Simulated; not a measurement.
# H6PbCBr3N (Pm): a many-body input that goes wrong, and its mend

Aim: the G0W0 gap of H6PbCBr3N (Pm). The first input has a fault.

Main program and level: unnamed code; G0W0 on r2SCAN, plane waves, PAW.

### Step 1. The structure

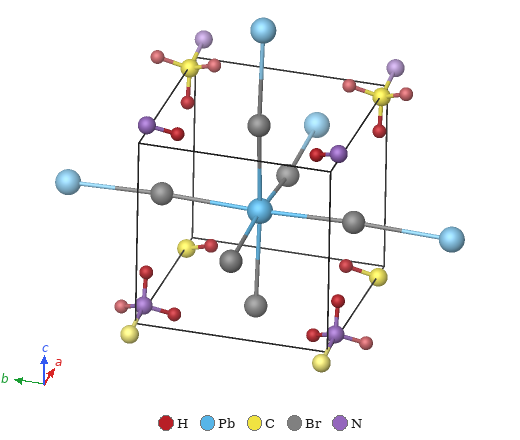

Start, viewed from a free direction; hydrogen red, lead blue, carbon yellow, bromine grey, nitrogen purple. Some periodic images of atoms are drawn too.

The cell and positions are those that the Materials Project relaxed with its own functionals (PBE, PBE+U or r2SCAN), kept fixed. Spin-orbit coupling is left out unless a step names it. The default PAW set here is soft_2. Its files were made with PBE.

### Step 2. First try

The input, input.yaml:

```yaml
crystal:
  lattice:
    - [6.038531, 0.0, 0.0]
    - [0.0, 6.05968, 0.0]
    - [-0.007679, 0.0, 6.128174]
  atoms:
    - { symbol: H, position: [0.218258, 0.862101, 0.96819] }
    - { symbol: H, position: [0.177786, 0.0, 0.198636] }
    - { symbol: H, position: [0.825095, 0.851944, 0.061619] }
    - { symbol: H, position: [0.869341, 0.0, 0.811715] }
    - { symbol: H, position: [0.825095, 0.148056, 0.061619] }
    - { symbol: H, position: [0.218258, 0.137899, 0.96819] }
    - { symbol: Pb, position: [0.475266, 0.5, 0.477994] }
    - { symbol: C, position: [0.897311, 0.0, 0.98852] }
    - { symbol: Br, position: [0.430028, 0.5, 0.972748] }
    - { symbol: Br, position: [0.434852, 0.0, 0.512708] }
    - { symbol: Br, position: [0.966538, 0.5, 0.440736] }
    - { symbol: "N", position: [0.140606, 0.0, 0.032465] }
kpoints:
  mp_grid: { grid: [2, 2, 2] }
hamiltonian:
  xc: r2scan
scf:
  occupations: { method: fixed }
gw:
  n_empty_bands: 2
  ecut_chi: 80
  qp_bands: [v4, c4]
  qp_kpoints: band_edges
  screening: { model: contour_deformation }
```

The run is started by

```sh
$ dft run input.yaml --threads 3 --pin off --max-ram 92160MiB --backend cuda --events-out ev --progress --plain --runs-dir out --devices 1 --max-vram 13GiB  # rebuilt from the run's record
```

Numbers of over 12 decimals in the logs are rounded to 6 here.

Output:

```text
Error: invalid value for `gw.qp_bands`: [v4, c4] must end among the 27 bands that are solved (gw.n_empty_bands), of which c2 is the highest
```

Elapsed: 0.25 s, on 3 threads of AMD EPYC 7R13 (Zen 3), shared host; peak memory 0.12 GiB.

**What went wrong?**

The program refused the input before any cycle.

The program's message: “Error: invalid value for `gw.qp_bands`: [v4, c4] must end among the 27 bands that are solved (gw.n_empty_bands), of which c2 is the highest”

The fault: two empty bands. The screening and the self-energy are sums over empty states, and two bands hold almost none of them; where the cut also splits a degenerate level, the program refuses for that.

### Step 3. A better input

Now the one-shot GW correction: screening in the RPA, then the self-energy of the levels asked for.

Edit input.yaml of step 2 so:

```diff
@@ -25,4 +25,4 @@
 gw:
-  n_empty_bands: 2
-  ecut_chi: 80
+  n_empty_bands: 153
+  ecut_chi: 45
   qp_bands: [v4, c4]
```

Output:

```text
GPUs: using 1 of 1 available (devices: 1).
[...]
device memory: the entry about to start is reckoned to put 3.0 GiB on a device that reports 61.8 GiB free (of which the cap on the GPU budget leaves the run 13.0 GiB)
GPU FFT provider: cuFFT
GPU libraries: cuBLAS 13.8.2, cuFFT 12.4.0, cuSOLVER 12.3.4
Crystal: 12 atoms, lattice volume = 224.239 Å³
Basis set: ecut = 500 eV, 5671 PW (Γ), exchange–correlation on 180×180×180 points (64 copies of the dense FFT grid, shifted against one another)
Bands: 37, of which v1, the nominal top of the filled ones, is band 25 counted from 1 (24 counted from 0)
Symmetry: 2 space group operations
[...]
k-points: 8
[...]
GPU buffer pool allocated for 91125 grid points (all kernels)
GPU transforms: local potential and band sums: pruned to the plane-wave sphere, on 45×45×45
[...]
0    22     -0.2226   -19.0598     3.0371   -15.4921  0.7519    -0.7607    -0.7531  root
     0    23     -0.1160   -19.1095     2.9895   -15.6245  0.7520    -0.6182    -0.6116  root
     0    24      0.1933   -19.0750     3.0320   -15.5395  0.7479    -0.3173    -0.3102  root
     0    25      0.2134   -19.0781     3.0247   -15.5554  0.7476    -0.2916    -0.2846  root
     0    26      5.8321    -4.0799    -3.2752    -7.7703  0.8153     6.2507     6.2473  root
     0    27      6.9206    -8.3073    -3.5886   -12.6531  0.7604     7.7006     7.6778  root
     0    28      7.0236    -7.8590    -3.5902   -12.1899  0.7652     7.7857     7.7643  root
     0    29      7.5237    -4.0557    -3.2935    -7.8044  0.8016     7.9838     7.9789  root
[...]
7    26      3.7369    -7.5029    -3.1799   -11.3304  0.7899     4.3935     4.3845  root
     7    27      3.7567    -7.4702    -3.1868   -11.3121  0.7906     4.4209     4.4117  root
     7    28      3.9744    -7.6829    -3.1676   -11.5160  0.7905     4.6495     4.6399  root
     7    29      7.0654    -4.0096    -3.4286    -8.0346  0.8110     7.6690     7.6617  root
[key lines of the parts left out:]
SCF converged after 8 iterations
Free energy (F): -21037.951761 eV
Fermi energy:    1.317335 eV
```

Wall time 8.2 s (1 × NVIDIA H100 80GB HBM3 (shared by 6 runs) with 3 threads); peak memory 1.5 GiB.

Reading the cycles: dr2 is the Hartree energy of the density residual (eV), the measure of convergence; HF is the Harris–Foulkes estimate of the energy, which meets the free energy F at convergence.

Numbers from this step:

- bands summed: 178
- RPA ε∞ on this mesh (eigenvalues): 5.010, 5.325, 5.994
- plane waves in the screening matrix: 159
- q-points in the mesh: 8
- G0W0 gap on the mesh: 3.222 eV
- k of the valence top: -0.5, -0.5, -0.5
- k of the conduction bottom: -0.5, -0.5, -0.5
- starting gap on the mesh: 2.420 eV
- Z at the valence top: 0.7761
- Z at the conduction bottom: 0.7899
- least direct G0W0 gap on the computed points: 3.222 eV

The gap on the mesh goes from 2.42 eV to 3.22 eV, a correction of +0.80 eV. Between the two edge states, bare exchange in place of the xc potential would open the gap by 5.96 eV, and correlation takes back 5.16 eV.

### Step 4. What came out

- first try: refused after 0.25 s
- better run: G0W0 gap on the mesh 3.22 eV (2×2×2 mesh, 153 empty bands, screening to 45 eV)

What this shows: The second run differs in: empty bands and screening cutoff (eV). Bands and cutoff are finite, so the gap is not at the basis limit. The miss can reach some tenths of an eV and take either sign; the mesh is an error of its own. The 2×2×2 mesh is coarse for this cell (its supercell is 12 Å along the shortest edge). The RPA ε∞ on it, from the r2SCAN start, is 5.01, 5.32 and 5.99; such meshes misread the long-range screening, most where the gap is narrow. Where an edge is built on 6p states of lead, bismuth or thallium, scalar-relativistic gaps usually stand too wide, by a few tenths to over one eV. The many-body steps are scalar-relativistic: spin-orbit coupling is not in them.

[Paths, hosts, dates, memory and timing lines, banners, echoed tables and standing remarks are left out of the program output.]

[Logs are printed without paths, hosts, clocks, repeated set-up lines and the standing remarks that a program may print on its own settings, such as how far it seeks lower states.]

[Runs of the session that timed out or met a known fault of the program may be left out.]

[Cells called generated may have been cut or substituted from an entry of the Crystallography Open Database or the Materials Project.]

[Hosts, paths, dates, database ids (printed as entryN), source tags and the programs' standing remarks are cut or masked in the printed files.]
